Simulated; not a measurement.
**LaNbO4 (C2/c): band gap by G0W0 on HSE06**

Aim: the quasiparticle gap of LaNbO4 (C2/c), starting from HSE06.

Method: HSE06, then G0W0 on it, plane waves, PAW, in the unnamed code.

**The experiments to reproduce.**

- Gap 4.35 eV: optical gap from Elliott-Toyozawa fit, treated as direct; diffuse reflectance; 300 K; powder (solid-state reaction, ground powder) (“Accurate Determination of the Band-Gap Energy of the Rare-Earth Niobate Series”, 2024, arxiv:2401.13477).

In doubt: masses and optical values from hybrid runs of this build are listed as unsure (step 3), which bears on the screening that GW takes from such a start.

### Step 1. Starting point

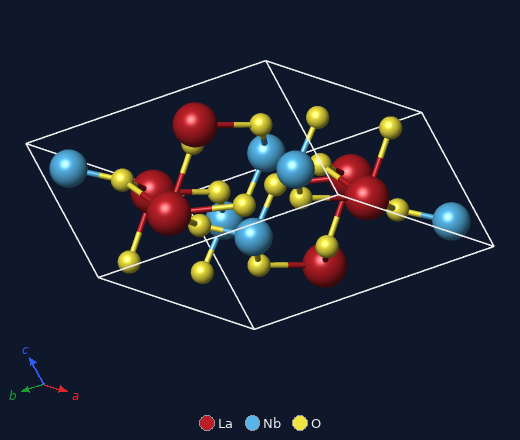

The starting structure, seen from a free direction (lanthanum red, niobium blue, oxygen yellow). This picture shows the conventional cell, with its axes. Some periodic images of atoms are drawn too.

Geometry: measured cell, ions relaxed with LDA. The runs that relaxed it are not among those shown. Spin-orbit coupling is left out unless a step names it. The default PAW set here is soft_2. Its files were made with PBE.

### Step 2. The starting point: HSE06

HSE06 mixes in a quarter of exact exchange at short range.

This step: DFT, HSE06, plane waves, PAW.

input.yaml

```yaml
crystal:
  lattice:
    - [3.6708003299, -5.7595, 0.0]
    - [3.6708003299, 5.7595, 0.0]
    - [-3.4059400324, 0.0, 3.931042379]
  atoms:
    - { symbol: La, position: [0.6299844719, 0.3700155281, 0.25] }
    - { symbol: La, position: [0.3700155281, 0.6299844719, 0.75] }
    - { symbol: Nb, position: [0.1021045416, 0.8978954584, 0.25] }
    - { symbol: Nb, position: [0.8978954584, 0.1021045416, 0.75] }
    - { symbol: O, position: [0.0552478889, 0.6492337013, 0.3415243402] }
    - { symbol: O, position: [0.3507662987, 0.9447521111, 0.1584756598] }
    - { symbol: O, position: [0.9447521111, 0.3507662987, 0.6584756598] }
    - { symbol: O, position: [0.6492337013, 0.0552478889, 0.8415243402] }
    - { symbol: O, position: [0.7953590848, 0.7316029856, 0.8130016407] }
    - { symbol: O, position: [0.2683970144, 0.2046409152, 0.6869983593] }
    - { symbol: O, position: [0.2046409152, 0.2683970144, 0.1869983593] }
    - { symbol: O, position: [0.7316029856, 0.7953590848, 0.3130016407] }
kpoints:
  mp_grid: { grid: [4, 4, 4] }
  band_path:
    path:
      - [0.0, 0.0, 0.0]
      - [0.0, 0.0, 0.5]
      - [-0.33158348, 0.33158348, 0.5]
      - [-0.66841652, -0.33158348, 0.5]
      - [-0.5, -0.5, 0.5]
      - [-0.5, 0.5, 0.0]
      - [-0.5, 0.0, 0.5]
      - [-0.5, 0.0, 0.0]
    npoints: 1
hamiltonian:
  xc: hse06
scf:
  occupations: { method: fixed }
  n_extra_bands: 8
output:
  eigenvalues: true
```

Command:

```console
$ dft run input.yaml --threads 24 --pin off --max-ram 82944MiB --backend cuda --events-out ev --progress --plain --runs-dir out --devices 1 --max-vram 78GiB
```

Numbers of over 12 decimals in the logs are rounded to 6 here.

Output:

```text
scf.n_extra_bands = 8 over 48 filled bands (N_el = 96.0): the run solves 56 bands
GPUs: using 1 of 1 available (devices: 1).
Engine: dft, aarch64-unknown-linux-gnu
Pseudopotentials: kind: paw
Pseudopotential: La, paw, valence charge 11, recommended cutoff 420 eV (normal), La.paw
Pseudopotential: Nb, paw, valence charge 13, recommended cutoff 420 eV (normal), Nb.paw
Pseudopotential: O, paw, valence charge 6, recommended cutoff 420 eV (normal), O.paw
Functional definition: HSE06
  parameter a = 0.25
  parameter omega = 0.11/bohr
  exchange = pbe_x - a*pbe_x_sr(omega) + a*exact_x_sr(omega)
  correlation = pbe_c
davidson cushion auto → on  (no smearing: the cushion is to keep the highest requested band from converging to the state above it; pin scf.eigensolver.cushion to override)
[...]
Crystal: 12 atoms, lattice volume = 166.220 Å³
Basis set: ecut = 420 eV, 3257 PW (Γ)
Bands: 56, of which v1, the nominal top of the filled ones, is band 48 counted from 1 (47 counted from 0)
Symmetry: 4 space group operations
Space group: C2/c (ITA 15), of the structure as read, at distance tolerance 5.5e-5 Å
k-points: 24 of 64
Non-local potential: La, projectors of the file, l = 0: 3, l = 1: 2, l = 2: 2, l = 3: 3
Non-local potential: Nb, projectors of the file, l = 0: 3, l = 1: 2, l = 2: 2, l = 3: 1
Non-local potential: O, projectors of the file, l = 0: 2, l = 1: 2, l = 2: 1
PAW form: soft (Blöchl's): semilocal exchange-correlation on the pseudo side does not see the compensation charge
PAW frozen core: La, regenerated for the run's functional, and the local potential with it (the file was generated under x = pbe(κ = 0.804, μ = 0.219515), c = pbe(β = 0.066725))
PAW frozen core: Nb, regenerated for the run's functional, and the local potential with it (the file was generated under x = pbe(κ = 0.804, μ = 0.219515), c = pbe(β = 0.066725))
PAW frozen core: O, regenerated for the run's functional, and the local potential with it (the file was generated under x = pbe(κ = 0.804, μ = 0.219515), c = pbe(β = 0.066725))
PAW one-centre angular grid: La, 590 points (default); XC on 64 Gauss nodes
PAW one-centre angular grid: Nb, 590 points (default); XC on 64 Gauss nodes
PAW one-centre angular grid: O, 110 points (default); XC on 96 Gauss nodes
Initial density: superposition of atomic densities (neutral atoms: chi_scale 0, normalization atom), corrected by the library's trained network
Initial wavefunctions: pseudopotential atomic-orbital guess
[...]
Functional: x = pbe(κ = 0.804, μ = 0.219515), c = pbe(β = 0.066725), warm-up for x = pbe(κ = 0.804, μ = 0.219515) + 0.25 (exact − pbe) at short range (hse, ω = 0.207870 Å⁻¹), c = pbe(β = 0.066725); HSE06 as pw.x's `hse` composes it (authors' and Libxc's form: `xc: wpbeh`)
SCF iter   1: F=—  HF=-26162.262341 eV  |F-HF|=—  |Δ(HF+E_count)|=         —  Δρ=2.31e-3  dr2=2.66e-3  ethr=1.77e-3  ⟨swp⟩=5.5  Hψ=6864  notcnv=0
preconditioner: auto → none  [insulator: Δε(μ)=3.750 eV  Ē_g=11.473 eV  n_scr=36 (ndim 8)  ℏωp=25.1 eV  f_vac=0.028]
SCF iter   2: F=—  HF=-26162.273977 eV  |F-HF|=—  |Δ(HF+E_count)|=   1.16e-2  Δρ=1.42e-3  dr2=1.93e-3  ethr=2.77e-6  ⟨swp⟩=9.1  Hψ=6756  notcnv=0  defer=60
[...]
SCF iter   4: F=-26162.274835 eV  HF=-26162.274824 eV  |F-HF|=1.14e-5  |Δ(HF+E_count)|=   1.11e-4  Δρ=2.04e-4  dr2=3.52e-5  ethr=6.63e-8  ⟨swp⟩=6.8  Hψ=7989  notcnv=0
eigensolver tolerance schedule: the retry pair's looser diagonalisation over-reported the residual by 0.81 of it (diagonalisation noise at 0.86 of the residual, at the tolerance the schedule requests for it); recorded, not acted on — ethr = c·dr2/N_el stays at c = 1.0e-1
SCF 1 stopped early in 4 iterations: F = -26162.274835 eV  dr2 = 3.52e-5
  greatest PAW one-centre occupation: 0.999 electrons in one spin orbital (limit 2), on the Nb atom at site 3 (counted from 0), in its partial waves of l = 0
[...]
Exchange kernel: α = 0.2500, screened, ω = 0.2079 Å⁻¹, Wigner–Seitz truncation, v(0) = 1046.4237 eV·Å³, q-mesh 4×4×4, nearest image of the exchange supercell L = 20.81 Å, pair-density grid 30×30×24, without the augmentation charges, whose exchange is taken in its separable form by FFT convolution over the k-point mesh (sized by the pseudopotential files, 40×40×27 at the most), smooth part of the exact exchange by density-matrix convolution in up to 6.88 GiB of GPU memory as planned if the GPU has room (build and FFT work areas not counted)
Frozen-core exchange: fock
SCF iter   1: F=—  HF=-26174.253785 eV  |F-HF|=—  |Δ(HF+E_count)|=         —  Δρ=1.51e-2  dr2=6.54e-1  ethr=3.67e-7  ⟨swp⟩=16.9  Hψ=10471  notcnv=0
preconditioner: auto → none  [insulator: Δε(μ)=5.617 eV  Ē_g=14.336 eV  n_scr=36 (ndim 8)  ℏωp=25.1 eV  f_vac=0.029]
SCF iter   2: F=—  HF=-26174.147148 eV  |F-HF|=—  |Δ(HF+E_count)|=   1.07e-1  Δρ=1.44e-2  dr2=3.93e-1  ethr=3.67e-7  ⟨swp⟩=11.2  Hψ=9894  notcnv=0  defer=4
[...]
SCF iter   8: F=-26174.128943 eV  HF=-26174.128994 eV  |F-HF|=5.13e-5  |Δ(HF+E_count)|=   6.52e-5  Δρ=1.92e-4  dr2=6.44e-5  ethr=1.63e-7  ⟨swp⟩=5.0  Hψ=3561  notcnv=0  defer=13
SCF 2 stopped early in 8 iterations: F = -26174.128943 eV  dr2 = 6.44e-5
hybrid outer 1: dexx = +7.617e-2 eV, tail = 3.06e-4 eV
[...]
Exchange kernel: α = 0.2500, screened, ω = 0.2079 Å⁻¹, Wigner–Seitz truncation, v(0) = 1046.4237 eV·Å³, q-mesh 4×4×4, nearest image of the exchange supercell L = 20.81 Å, pair-density grid 30×30×24, without the augmentation charges, whose exchange is taken in its separable form by FFT convolution over the k-point mesh (sized by the pseudopotential files, 40×40×27 at the most), smooth part of the exact exchange by density-matrix convolution in up to 6.88 GiB of GPU memory as planned if the GPU has room (build and FFT work areas not counted)
Frozen-core exchange: fock
SCF iter   1: F=—  HF=-26174.126212 eV  |F-HF|=—  |Δ(HF+E_count)|=         —  Δρ=7.68e-5  dr2=1.11e-5  ethr=1.59e-6  ⟨swp⟩=9.8  Hψ=3827  notcnv=0
[...]
iter 2 solved again at ethr=8.39e-10 eV; its pass at ethr=9.96e-9 eV (dr2=8.05e-7 eV) is discarded
SCF iter   2: F=—  HF=-26174.126212 eV  |F-HF|=—  |Δ(HF+E_count)|=   8.48e-7  Δρ=3.65e-5  dr2=1.54e-6  ethr=8.39e-10  ⟨swp⟩=2.1  Hψ=8154  notcnv=0
SCF iter   3: F=—  HF=-26174.126221 eV  |F-HF|=—  |Δ(HF+E_count)|=   8.38e-6  Δρ=3.90e-5  dr2=2.78e-6  ethr=8.39e-10  ⟨swp⟩=8.8  Hψ=5611  notcnv=0  defer=59
SCF iter   4: F=-26174.126220 eV  HF=-26174.126220 eV  |F-HF|=8.66e-9  |Δ(HF+E_count)|=   7.47e-7  Δρ=4.70e-6  dr2=2.80e-8  ethr=8.39e-10  ⟨swp⟩=5.9  Hψ=4896  notcnv=0
SCF 3 converged in 4 iterations: F = -26174.126220 eV  dr2 = 2.80e-8
hybrid outer 2: dexx = +8.616e-6 eV, tail = 1.23e-7 eV, Δε = 3.65e-3 eV (about 9.07e-5 eV left of the loop's levels)
the search or the solves at the SCF's close seem to have found levels that the self-consistency loop had missed (the run counts 2). By its estimate they hold under 1e-12 electrons; where the run keeps them, the occupations were computed again with them
[...]
NSCF: frozen V_eff on 8 k-points
hybrid SCF converged: 2 outer / 12 inner (+4 warm-up), last move |dexx| = 8.62e-6 eV, tail = 1.23e-7 eV
Stability not checked: this state was not tested for a lower state beside it, because the functional holds exact exchange (a hybrid, or Hartree-Fock), whose exchange loop this test does not read (fock_operator; see scf.lower_state_search)
Free energy (F): -26174.126220 eV
Frozen-core exchange: fock
Harris-Foulkes:  -26174.126220 eV  (|F-HF|=8.66e-9)
Internal energy: -26174.126220 eV  (E = F + TS)
E sigma→0 (E₀):  -26174.126220 eV
Fermi energy:    7.976320 eV
--- Per-component energies (eV) ---
  E_band       = -533.573956
  E_kinetic    = 2583.685001
  E_local      = -5468.277439  (includes V_loc(G=0)·N_el)
  E_nonlocal   = 790.319365
  E_hartree    = 1921.685909
  E_xc         = -983.667230
  E_vxc        = -1178.550956  (∫ρ·V_xc dr)
  E_exx        = -272.452936  (= α·E_x^exact, valence–valence)
  E_paw        = -18221.049318  (= ΣΔE_a)
  E_vpaw       = -559.231722  (= ΣTr[D̂ρ^β])
  E_aug_tail   = 0.019349  (compensation charges beyond the density's cutoff)
  E_ewald      = -6523.000373
  E_core_change = -1.388547  (= ΣΔE_core)
  E_smearing   = -0.000000  (= −TS)
  E_closure    = 0.000000  (closes the sum)
  Σ components = -26174.126220   (vs F -26174.126220, Δ=3.64e-12)
--- Band table (eV; the first three rows and the last of 24) ---
  k-point 0: bands = [... 44 lower, 7.3416, 7.4232, 7.6616, 7.9763, 13.6487, 13.6816, 13.9264, 14.2156, ... 4 higher]
  k-point 1: bands = [... 44 lower, 7.2668, 7.4163, 7.5186, 7.7269, 13.4152, 13.7919, 14.1974, 14.2148, ... 4 higher]
  k-point 2: bands = [... 44 lower, 7.1709, 7.1709, 7.3574, 7.3574, 13.3765, 13.3765, 14.1332, 14.1332, ... 4 higher]
  k-point 23: bands = [... 44 lower, 7.5009, 7.5009, 7.6328, 7.6328, 13.5217, 13.5217, 14.1987, 14.1987, ... 4 higher]
```

The job ended after 15 s (1 × NVIDIA GB200 (shared by 2 runs) with 24 threads of Arm Neoverse V2, shared host; peak memory 1.9 GiB).

This step gave:

* gap: 5.235 eV
* valence top at: Γ
* conduction bottom at: Y
* least direct gap: 5.394 eV
* exact-exchange fraction: 0.25

Over mesh and listed points the gap is 5.235 eV, from k = Γ to k = (-0.500, 0.500, 0.000). The least direct gap found is 5.394 eV, at k = (-0.500, 0.500, 0.000).

### Step 3. G0W0 on the 4×4×4 mesh

G0W0 replaces the xc potential by a self-energy built once from the orbitals of the start. Levels are corrected in the window of bands that the input names, at points of the mesh.

This step: G0W0 on HSE06, plane waves, PAW.

Changes to input.yaml since step 2:

```diff
@@ -20,13 +20,2 @@
   mp_grid: { grid: [4, 4, 4] }
-  band_path:
-    path:
-      - [0.0, 0.0, 0.0]
-      - [0.0, 0.0, 0.5]
-      - [-0.33158348, 0.33158348, 0.5]
-      - [-0.66841652, -0.33158348, 0.5]
-      - [-0.5, -0.5, 0.5]
-      - [-0.5, 0.5, 0.0]
-      - [-0.5, 0.0, 0.5]
-      - [-0.5, 0.0, 0.0]
-    npoints: 1
 hamiltonian:
@@ -35,4 +24,7 @@
   occupations: { method: fixed }
-  n_extra_bands: 8
-output:
-  eigenvalues: true
+gw:
+  n_empty_bands: 355
+  ecut_chi: 96
+  qp_bands: [v4, c4]
+  qp_kpoints: band_edges
+  screening: { model: contour_deformation }
```

Output:

```text
GPUs: using 1 of 1 available (devices: 1).
[...]
Crystal: 12 atoms, lattice volume = 166.220 Å³
Basis set: ecut = 420 eV, 3257 PW (Γ)
Bands: 60, of which v1, the nominal top of the filled ones, is band 48 counted from 1 (47 counted from 0)
Symmetry: 4 space group operations
[...]
k-points: 24 of 64
[...]
SCF iter   1: F=—  HF=-26162.262990 eV  |F-HF|=—  |Δ(HF+E_count)|=         —  Δρ=2.31e-3  dr2=2.66e-3  ethr=1.77e-3  ⟨swp⟩=5.1  Hψ=7156  notcnv=0
[...]
SCF iter   2: F=—  HF=-26162.273971 eV  |F-HF|=—  |Δ(HF+E_count)|=   1.10e-2  Δρ=1.42e-3  dr2=1.91e-3  ethr=2.78e-6  ⟨swp⟩=7.9  Hψ=7010  notcnv=0  defer=1
[...]
SCF iter   4: F=-26162.274833 eV  HF=-26162.274825 eV  |F-HF|=7.23e-6  |Δ(HF+E_count)|=   1.05e-4  Δρ=2.10e-4  dr2=3.93e-5  ethr=6.49e-8  ⟨swp⟩=5.6  Hψ=8108  notcnv=0
[...]
SCF 1 stopped early in 4 iterations: F = -26162.274833 eV  dr2 = 3.93e-5
[...]
hybrid outer 1: dexx = +7.423e-2 eV, tail = 2.95e-4 eV
[...]
SCF 3 converged in 4 iterations: F = -26174.126220 eV  dr2 = 3.37e-8
[...]
16    52     14.2964   -13.7670    -4.5705   -19.4286  0.8109    15.3978    15.3875  root
    17    45      7.2898   -25.5133     4.2469   -21.5078  0.7843     7.5306     7.5312  root
    17    46      7.5341   -25.7052     4.2010   -21.7627  0.7862     7.7919     7.7925  root
    17    47      7.5622   -25.4912     4.2770   -21.4594  0.7826     7.8068     7.8074  root
    17    48      7.7411   -25.7761     4.1751   -21.8713  0.7864     8.0108     8.0115  root
    17    49     13.5316   -12.6597    -4.5189   -18.1106  0.8173    14.4707    14.4636  root
    17    50     13.8043   -13.4703    -4.5348   -19.0324  0.8115    14.8407    14.8316  root
    17    51     13.9763   -13.2943    -4.6095   -18.9624  0.8143    15.0442    15.0348  root
    17    52     14.1509   -13.1782    -4.4981   -18.6786  0.8150    15.1615    15.1532  root
    18    45      7.3350   -25.5502     4.1690   -21.6173  0.7850     7.5705     7.5710  root
    18    46      7.4735   -25.6151     4.2622   -21.6306  0.7838     7.7505     7.7512  root
    18    47      7.7320   -25.5522     4.2168   -21.5981  0.7845     7.9941     7.9947  root
    18    48      7.9201   -25.9481     4.2387   -21.9932  0.7852     8.2032     8.2040  root
    18    49     13.4147   -11.6445    -4.5573   -17.0339  0.8257    14.2521    14.2468  root
    18    50     13.7368   -13.5650    -4.5745   -19.1874  0.8110    14.7942    14.7848  root
    18    51     13.8733   -12.9773    -4.6733   -18.6098  0.8123    14.8405    14.8325  root
    18    52     14.2718   -12.7755    -4.7990   -18.5222  0.8136    15.2275    15.2195  root
    19    45      7.3005   -25.3305     4.2252   -21.3300  0.7836     7.5247     7.5252  root
    19    46      7.4730   -25.5512     4.1960   -21.6034  0.7844     7.7206     7.7212  root
    19    47      7.6136   -25.6932     4.2188   -21.7266  0.7850     7.8654     7.8659  root
    19    48      7.7636   -25.7537     4.2133   -21.8129  0.7865     8.0355     8.0362  root
    19    49     13.5066   -12.8256    -4.5265   -18.3179  0.8167    14.4800    14.4724  root
    19    50     13.8168   -13.1398    -4.6019   -18.7464  0.8132    14.8301    14.8215  root
    19    51     13.9182   -13.2060    -4.5629   -18.7722  0.8140    14.9300    14.9215  root
    19    52     14.2234   -13.1678    -4.6427   -18.8229  0.8146    15.2446    15.2358  root
    20    45      7.3878   -25.3742     4.2458   -21.3620  0.7834     7.6208     7.6213  root
    20    46      7.3878   -25.3742     4.2458   -21.3620  0.7834     7.6208     7.6213  root
    20    47      7.5364   -25.6935     4.1775   -21.7664  0.7859     7.7863     7.7868  root
    20    48      7.5364   -25.6935     4.1775   -21.7664  0.7859     7.7863     7.7868  root
    20    49     13.4547   -12.5795    -4.5353   -18.0520  0.8182    14.3990    14.3919  root
    20    50     13.4547   -12.5795    -4.5353   -18.0520  0.8182    14.3990    14.3919  root
    20    51     14.1819   -13.8368    -4.5460   -19.4962  0.8112    15.3059    15.2953  root
    20    52     14.1819   -13.8368    -4.5460   -19.4962  0.8112    15.3059    15.2953  root
    21    45      7.4573   -25.5092     4.2728   -21.4996  0.7835     7.7198     7.7205  root
    21    46      7.5885   -25.7234     4.2886   -21.6866  0.7838     7.8397     7.8403  root
    21    47      7.6960   -25.6265     4.2676   -21.6037  0.7823     7.9403     7.9409  root
    21    48      7.8170   -25.7133     4.1928   -21.8075  0.7863     8.1033     8.1041  root
    21    49     13.2109   -11.3964    -4.5386   -16.7334  0.8283    14.0139    14.0092  root
    21    50     13.7542   -13.1988    -4.6725   -18.8511  0.8113    14.7424    14.7340  root
    21    51     13.8873   -13.4038    -4.7157   -19.1433  0.8100    14.9204    14.9111  root
[...]
22    49     13.6624   -12.9401    -4.6075   -18.5075  0.8143    14.6300    14.6222  root
    22    50     13.7103   -13.0667    -4.4825   -18.5434  0.8166    14.7125    14.7046  root
    22    51     13.7992   -13.0377    -4.6252   -18.6511  0.8135    14.7958    14.7874  root
    22    52     14.1394   -12.6962    -4.5742   -18.2275  0.8182    15.1041    15.0965  root
    23    45      7.5009   -25.5945     4.2839   -21.5636  0.7827     7.7533     7.7539  root
    23    46      7.5009   -25.5945     4.2839   -21.5636  0.7827     7.7533     7.7539  root
    23    47      7.6328   -25.6397     4.1322   -21.7622  0.7866     7.8869     7.8875  root
    23    48      7.6328   -25.6397     4.1322   -21.7622  0.7866     7.8869     7.8875  root
    23    49     13.5218   -12.7336    -4.5368   -18.2111  0.8166    14.4696    14.4624  root
    23    50     13.5218   -12.7336    -4.5368   -18.2111  0.8166    14.4696    14.4624  root
    23    51     14.1988   -13.8631    -4.5490   -19.5169  0.8107    15.3140    15.3035  root
    23    52     14.1988   -13.8631    -4.5490   -19.5169  0.8107    15.3140    15.3035  root
```

The job ended after 68 s (1 × NVIDIA GB200 (shared by 2 runs) with 24 threads; peak memory 3.1 GiB).

Numbers from this step:

```
bands summed                                    : 403
RPA ε∞ on this mesh (eigenvalues)               : 3.576, 3.649, 3.919
plane waves in the screening matrix             : 357
q-points in the mesh                            : 64
G0W0 gap over the corrected points              : 5.745 eV
k of the valence top                            : 0, 0, 0
k of the conduction bottom                      : -0.5, -0.5, 0
starting gap on the mesh                        : 5.235 eV
Z at the valence top                            : 0.7853
Z at the conduction bottom                      : 0.8283
least direct G0W0 gap over the corrected points : 5.905 eV
```

Over all 24 irreducible mesh points the G0W0 gap is 5.745 eV, from k = Γ to k = (-0.500, -0.500, 0.000). The HSE06 gap of this run on the mesh is 5.235 eV. The two states that bound the G0W0 gap lie that far apart at the start, so the correction of the gap is 5.745 − 5.235 = +0.510 eV.

(Continued in part 2 of 2.)

[Paths, hosts, dates, memory and timing lines, banners, echoed tables and standing remarks are left out of the program output.]

[Logs are printed without paths, hosts, clocks, repeated set-up lines and the standing remarks that a program may print on its own settings, such as how far it seeks lower states.]

[Runs of the session that timed out or met a known fault of the program may be left out.]

[Cells called generated may have been cut or substituted from an entry of the Crystallography Open Database or the Materials Project.]

[Hosts, paths, dates, database ids (printed as entryN), source tags and the programs' standing remarks are cut or masked in the printed files.]

[Where an RPA ε∞ is given, it is that of the G0W0 mesh and is not shown converged in it. Names of k-points follow the symmetry that the program found, which can be lower than the space group named. Band edges on a path are those of the sampled points; other points can move an edge, and change direct to indirect where valleys lie close.]

[Hybrid gaps are those of their k-mesh and are not shown converged in it.]
